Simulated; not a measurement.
CH4AlClO: saddle-point search

System: CH4AlClO.
Method: RKS r2SCAN-D4/cc-pVDZ.

Figures and captions count atoms from 1; the log counts them from 0 in places.

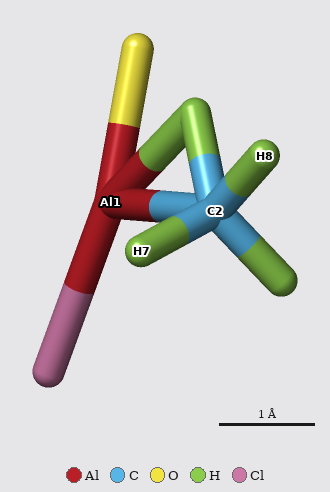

*The starting structure (stick view, seen at a tilt; atoms are numbered from 1 in the order of the input). Sticks mark near contacts.*

### Input file
```yaml
crystal:
  periodic: [false, false, false]
  atoms:
    - {symbol: Al, position_ang: [-0.802027, 1.018657, -0.165131]}
    - {symbol: C, position_ang: [0.494758, -0.592130, 0.180824]}
    - {symbol: O, position_ang: [-1.393296, 0.286657, -1.513125]}
    - {symbol: H, position_ang: [-0.249054, -0.508692, -0.777257]}
    - {symbol: Cl, position_ang: [-0.740891, 2.405448, 1.264651]}
    - {symbol: H, position_ang: [0.253833, -0.871969, 1.145820]}
    - {symbol: H, position_ang: [1.414285, -0.025037, 0.200949]}
    - {symbol: H, position_ang: [0.878562, -1.517923, -0.220926]}
basis:
  gaussian: {orbitals: cc-pVDZ}
hamiltonian: {xc: r2scan, dispersion: d4}
saddle:
  f_tol: 0.1
  max_steps: 40
  mode_guess:
    - [-0.2261, 0.1063, -0.1943]
    - [-0.0251, -0.1093, -0.1297]
    - [-0.3054, 0.2688, -0.1381]
    - [0.5223, -0.1433, 0.5607]
    - [0.0966, -0.0943, 0.0100]
    - [-0.0864, 0.0350, -0.0915]
    - [-0.1019, 0.0407, -0.0524]
    - [0.1261, -0.1039, 0.0353]
```

Run on 4 threads of Arm Neoverse V1, 23 GiB of memory available, shared host.

Launched with:
```bash
dft run in.yaml --threads 4 --pin off --events-out ev --progress --plain --max-ram 9574MiB
```

### Log
```
Functional definition: r2SCAN
  name "r2SCAN"
  cite "Furness, Kaplan, Ning, Perdew & Sun, J. Phys. Chem. Lett. 11, 8208 (2020) doi:10.1021/acs.jpclett.0c02405"
  cite "Furness, Kaplan, Ning, Perdew & Sun, J. Phys. Chem. Lett. 11, 9248 (2020) doi:10.1021/acs.jpclett.0c03077"
  parent r2scan
  parameter k0 = 0.174
  parameter k1 = 0.065
  parameter a1 = 4.9479
  exchange = r2scan_x(k0 = k0, k1 = k1, a1 = a1)
  correlation = r2scan_c
1064 factors; their error is unknown
mean field evaluation 1: about -22253.7056 eV, gradient 7.7e1 eV
mean field evaluation 2: about -22080.9963 eV, gradient 1.9e2 eV
mean field evaluation 4: about -22265.5219 eV, gradient 1.4e1 eV
mean field evaluation 8: about -22266.2475 eV, gradient 2.6e-1 eV
mean field evaluation 16: about -22266.1868 eV, gradient 8.8e-4 eV
mean field -22266.18683947 eV, -818.2672737872 hartree, gradient 5.0e-5 eV, S^2 0.000000; 0 other end points of the search recorded, 0 dependent functions left out
the calculation of the forces begins
reference -22266.18685121 eV, -818.2672742185 hartree; 24, 24 occupied and 60, 60 virtual orbitals, 1064 factors
these checks for a lower state are left out or cut short: stability, starts, cluster_reference, orbital_swaps, neighbouring_geometries, increment
1064 factors; their error is unknown
mean field -22266.18612924 eV, -818.2672476865 hartree, gradient 8.8e-7 eV, S^2 0.000000; 0 other end points of the search recorded, 0 dependent functions left out
[... from here on the field's lines of each further geometry are left out, up to the last ...]
saddle step   1: F+E_penalty+E_count = -22266.22280475 eV  max|allowed force component| = 2.592e0 eV/Å  curvature = -3.7270 eV/Å²  mode residual = 5.60e0 eV/Å²  Δτ_max = 0.0000 Å  (1 rotations, 3 force calls, 74 SCF iters)  cluster: 3 rotations left out, max|force component along them| = 1.131e-7 eV/Å
saddle step   2: F+E_penalty+E_count = -22266.49722972 eV  max|allowed force component| = 1.214e0 eV/Å  curvature = -4.6833 eV/Å²  mode residual = 1.94e0 eV/Å²  Δτ_max = 0.0695 Å  (1 rotations, 3 force calls, 75 SCF iters)  cluster: 3 rotations left out, max|force component along them| = 3.618e-8 eV/Å
saddle step   3: F+E_penalty+E_count = -22266.54926041 eV  max|allowed force component| = 7.117e-1 eV/Å  curvature = -6.6370 eV/Å²  mode residual = 7.58e-1 eV/Å²  Δτ_max = 0.0354 Å  (1 rotations, 3 force calls, 76 SCF iters)  cluster: 3 rotations left out, max|force component along them| = 1.999e-8 eV/Å
saddle step   4: F+E_penalty+E_count = -22266.57634340 eV  max|allowed force component| = 1.829e-1 eV/Å  curvature = -8.6450 eV/Å²  mode residual = 1.31e0 eV/Å²  Δτ_max = 0.0482 Å  (1 rotations, 3 force calls, 76 SCF iters)  cluster: 3 rotations left out, max|force component along them| = 1.495e-8 eV/Å
saddle step   5: F+E_penalty+E_count = -22266.58308594 eV  max|allowed force component| = 9.768e-2 eV/Å  curvature = -9.0990 eV/Å²  mode residual = 9.85e-1 eV/Å²  Δτ_max = 0.0346 Å  (1 rotations, 11 force calls, 225 SCF iters)  cluster: 3 rotations left out, max|force component along them| = 1.942e-8 eV/Å
saddle search: the force at step 6 is within saddle.f_tol, and the search now checks the order of the point unasked, as it does wherever a lone molecule whose rigid rotations it leaves out would converge (saddle.isolated_cluster): at most 100 rotations across the mode and 202 force calls, two more next to a line or behind a second negative curvature, two more where it reads a positive, two for each turn that reads one and six more at each negative that it reads, and up to 22 at one that stands (24 where saddle.amplitude is under 0.005 Å), over each length that the point is read over (saddle.order_check: false declines the check)
saddle search: the rotation starts from a random direction (saddle.seed = 0)
the calculation of the forces begins
reference -22266.54986477 eV, -818.2806147206 hartree; 24, 24 occupied and 60, 60 virtual orbitals, 1064 factors
1064 factors; their error is unknown
mean field evaluation 544: about -22266.5499 eV, gradient 2.6e-5 eV
mean field -22266.54986904 eV, -818.2806148776 hartree, gradient 1.5e-5 eV, S^2 0.000000; 1 other end points of the search recorded, 0 dependent functions left out
the calculation of the forces begins
reference -22266.54988071 eV, -818.2806153064 hartree; 24, 24 occupied and 60, 60 virtual orbitals, 1064 factors
saddle step   6: F+E_penalty+E_count = -22266.58526043 eV  max|allowed force component| = 8.210e-3 eV/Å  curvature = -8.5421 eV/Å² (error put at 0.0038; -8.5457 at half of saddle.amplitude)  mode residual = 5.06e-1 eV/Å²  Δτ_max = 0.0239 Å  (1 rotations, 56 force calls, 918 SCF iters)  order check (unasked): unresolved, curvature across the mode = +0.0836 eV/Å² (47 force calls)  cluster: 3 rotations left out, max|force component along them| = 2.323e-8 eV/Å
```

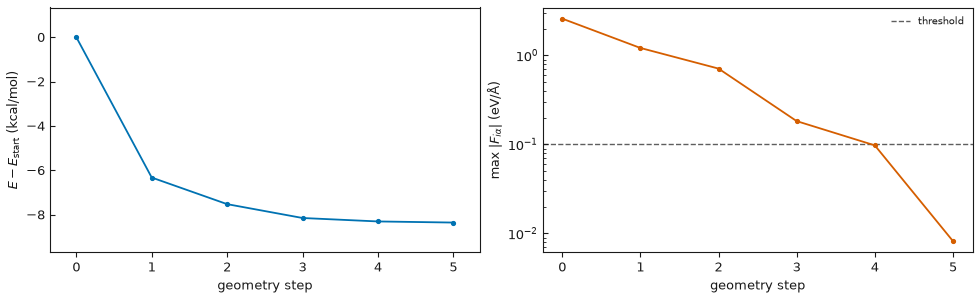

*Progress of the saddle-point search, step by step (the first geometry is step 0 here and step 1 in the log).*

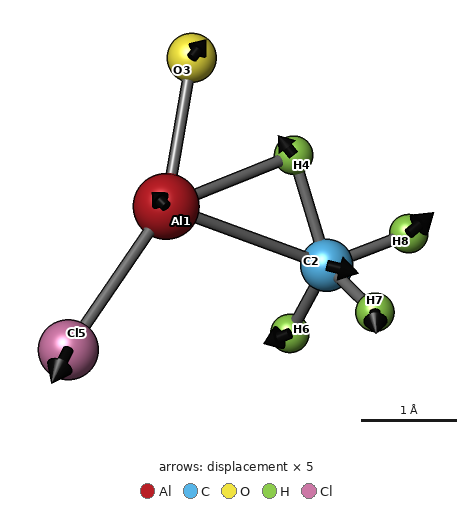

*The starting structure with the displacements as black arrows, magnified 5 times (ball-and-stick view, seen at a tilt). The two geometries are laid on each other by the best rigid fit.*

Over 5 geometry steps the energy falls by 8.36 kcal/mol. Largest force component: 2.6 eV/Å at the start, 0.0082 eV/Å at the end. The largest move after the best rigid fit is that of Cl5, 0.098 Å. By element the largest moves are Cl 0.098 Å, H 0.076 Å, C 0.071 Å, O 0.054 Å, Al 0.049 Å. Among the contacts that change: Al1–Cl5 1.993 → 2.106 Å, C2–H4 1.216 → 1.305 Å, Al1–C2 2.097 → 2.181 Å, C2–H6 1.033 → 1.104 Å. Among the angles that change: H4–C2–H6 127.7° → 120.3°, H7–C2–H8 98.9° → 106.0°, Al1–C2–H6 102.6° → 96.1°. (Atoms are counted from 1 in the order of the input.)

```
saddle search: converged; its order check could not tell the order of the point: after 44 rotations it read +0.084 eV/Å² across the mode with a residual of 9.18e-2 eV/Å², and holds the second-lowest curvature to +0.085 eV/Å² at the most. That shows no second curvature under the negative of saddle.curvature_tol, and does not show that there is none
Total energy: -22266.58527210 eV, -818.2819159161 hartree
Atom 0 at    -0.849347     1.005847    -0.174218 Å, force    -0.003620     0.003199     0.003832 eV/Å
Atom 1 at     0.558353    -0.623307     0.174873 Å, force    -0.000594    -0.008209     0.006429 eV/Å
Atom 2 at    -1.391874     0.248738    -1.551464 Å, force     0.000179     0.000168     0.001904 eV/Å
Atom 3 at    -0.294482    -0.498683    -0.804688 Å, force     0.001459     0.004274    -0.001995 eV/Å
Atom 4 at    -0.720664     2.481840     1.322954 Å, force    -0.001624    -0.001021    -0.005081 eV/Å
Atom 5 at     0.207145    -0.867013     1.192278 Å, force     0.003053     0.000031    -0.006551 eV/Å
Atom 6 at     1.452441     0.021574     0.226307 Å, force     0.003616    -0.000020     0.000299 eV/Å
Atom 7 at     0.894598    -1.573985    -0.270236 Å, force    -0.002469     0.001578     0.001163 eV/Å
Dipole moment:     0.523072    -0.146433     0.537879 e Å
```

### Trajectory as extended XYZ (Å, eV, eV/Å), 6 frames, from step=1 to step=6
```
8
Properties=species:S:1:pos:R:3:forces:R:3 step=1 energy=-22266.22281
Al   -0.8020    1.0187   -0.1651   -0.4291  -1.0830  -1.3517
C     0.4948   -0.5921    0.1808    1.5035   0.0047  -1.6232
O    -1.3933    0.2867   -1.5131   -0.2632  -0.1018  -0.6834
H    -0.2491   -0.5087   -0.7773   -0.6074   0.0632  -0.1597
Cl   -0.7409    2.4054    1.2647    0.1394   1.6983   1.7401
H     0.2538   -0.8720    1.1458   -1.1126  -0.4974   2.5917
H     1.4143   -0.0250    0.2009    0.6074   0.7685   0.0200
H     0.8786   -1.5179   -0.2209    0.1620  -0.8524  -0.5339
8
Properties=species:S:1:pos:R:3:forces:R:3 step=2 energy=-22266.49723
Al   -0.8037    1.0076   -0.1745   -0.4204  -0.6633  -1.1471
C     0.5434   -0.6067    0.1786    0.5426  -0.6477  -0.1686
O    -1.3993    0.3005   -1.5434   -0.1441  -0.0662  -0.2294
H    -0.2844   -0.5371   -0.7469   -0.0022   0.1657  -0.0688
Cl   -0.7303    2.4106    1.2816    0.1319   1.1383   1.2139
H     0.1987   -0.8586    1.1860   -0.0518  -0.0040   0.2650
H     1.4418    0.0371    0.2015   -0.1147   0.0158   0.0105
H     0.8899   -1.5584   -0.2671    0.0587   0.0614   0.1246
8
Properties=species:S:1:pos:R:3:forces:R:3 step=3 energy=-22266.54926
Al   -0.8089    1.0081   -0.1745   -0.2829  -0.3971  -0.6495
C     0.5501   -0.6254    0.1720    0.2346  -0.2014   0.3429
O    -1.3918    0.2842   -1.5455   -0.0579  -0.0551  -0.1418
H    -0.2964   -0.5201   -0.7754   -0.0052   0.0514  -0.0234
Cl   -0.7350    2.4377    1.2982    0.0977   0.6673   0.7117
H     0.2091   -0.8531    1.2064    0.0779   0.0007  -0.3165
H     1.4378    0.0396    0.2108   -0.1133  -0.1442  -0.0568
H     0.8914   -1.5759   -0.2762    0.0492   0.0783   0.1335
8
Properties=species:S:1:pos:R:3:forces:R:3 step=4 energy=-22266.57634
Al   -0.8252    1.0136   -0.1752   -0.0893  -0.0417  -0.1041
C     0.5611   -0.6281    0.1749   -0.1695  -0.0695   0.1013
O    -1.3858    0.2671   -1.5518    0.0312  -0.0304   0.0531
H    -0.3211   -0.5044   -0.7926    0.1312  -0.0867  -0.0791
Cl   -0.7400    2.4794    1.3219    0.0388   0.0972   0.1038
H     0.2020   -0.8773    1.1948    0.1829   0.1387  -0.1214
H     1.4530    0.0253    0.1972   -0.0561  -0.0240   0.1376
H     0.9122   -1.5805   -0.2535   -0.0692   0.0164  -0.0912
8
Properties=species:S:1:pos:R:3:forces:R:3 step=5 energy=-22266.58309
Al   -0.8337    1.0093   -0.1793   -0.0079  -0.0051   0.0667
C     0.5575   -0.6295    0.1767    0.0028   0.0977   0.0068
O    -1.3886    0.2544   -1.5551    0.0960  -0.0575   0.0566
H    -0.3108   -0.5057   -0.8103   -0.0674   0.0648  -0.0338
Cl   -0.7339    2.4843    1.3271    0.0104  -0.0469  -0.0615
H     0.2271   -0.8595    1.2030   -0.0699  -0.0896  -0.0029
H     1.4483    0.0205    0.2312    0.0462  -0.0236  -0.0823
H     0.8903   -1.5789   -0.2776   -0.0103   0.0602   0.0505
8
Properties=species:S:1:pos:R:3:forces:R:3 step=6 energy=-22266.58526
Al   -0.8493    1.0058   -0.1742   -0.0036   0.0032   0.0038
C     0.5584   -0.6233    0.1749   -0.0006  -0.0082   0.0064
O    -1.3919    0.2487   -1.5515    0.0002   0.0002   0.0019
H    -0.2945   -0.4987   -0.8047    0.0015   0.0043  -0.0020
Cl   -0.7207    2.4818    1.3230   -0.0016  -0.0010  -0.0051
H     0.2071   -0.8670    1.1923    0.0031   0.0000  -0.0066
H     1.4524    0.0216    0.2263    0.0036   0.0000   0.0003
H     0.8946   -1.5740   -0.2702   -0.0025   0.0016   0.0012
```

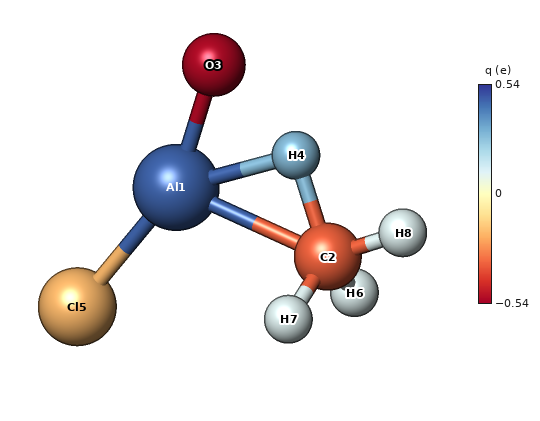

*Mulliken charges, as the colour of each atom (ball-and-stick view, seen at a tilt; atoms are numbered from 1 in the order of the input).*

By element: Al +0.46, C −0.34, O −0.51, H +0.10 to +0.28 and Cl −0.19 e.

### Key numbers

- outcome: converged
- total energy: −22266.5853 eV
- mean-field energy: −22266.5499 eV
- dispersion energy: −0.0354 eV
- largest force (length of the vector) at the end: 0.010 eV/Å
- dipole moment: 3.67 D
- wall time: 81 s (CPU time 5 min)
- peak memory: 0.43 GiB

### Remarks

The program could not tell the order of the saddle point.
